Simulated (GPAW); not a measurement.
# Birefringence of SnS₂

Berndtite-2T (SnS₂), trigonal, space group P3̄m1 (No. 164), with a = 3.639 Å and c = 5.868 Å. GPAW computed the response with LDA, in the random-phase approximation with local fields, on a mesh of 18 × 18 × 12 k-points.

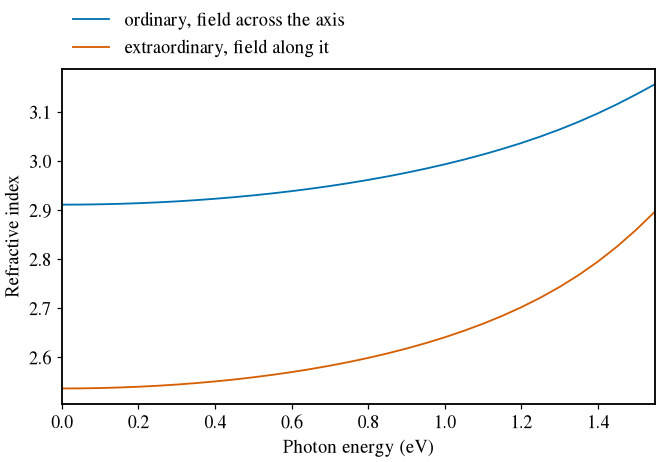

```
photon energy (eV)  ordinary  extraordinary  difference
                 0     2.911          2.536      −0.375
                 1     2.993          2.641      −0.352
```

In this calculation the crystal is optically negative below the gap: light polarised along the optic axis sees the lower index, and the difference far below the gap is −0.375. At 1.5 eV, just below the smallest vertical gap on the mesh of 1.73 eV, it is −0.276.

Small bumps, above all near the onset, can be left over from the k-mesh. Excitons, which would raise the index near the gap, are left out. The smallest gap of all, 1.21 eV on the mesh, is indirect; the weak absorption that sets in there needs phonons and is missing here. Since LDA tends to underestimate gaps, a measured index is probably lower. Spin–orbit coupling, sizeable for Sn, isn't included.

Wall times in the study that this comes from, which may hold more runs than are used here (GPAW, LDA, SnS2, 3 atoms, cutoff 450 eV), all on 1 thread of Arm Neoverse V1, shared host:

| run | k-mesh | local-field cutoff | wall time |
| --- | --- | --- | --- |
| SCF | 9×9×4 | – | 20 s |
| states at fixed density | 18×18×12 | – | 12 min |
| dielectric function | 18×18×12 | 120 eV | 2.6 min |

Each time is that of one step. Some steps read the files of earlier runs, which need not all be listed here.
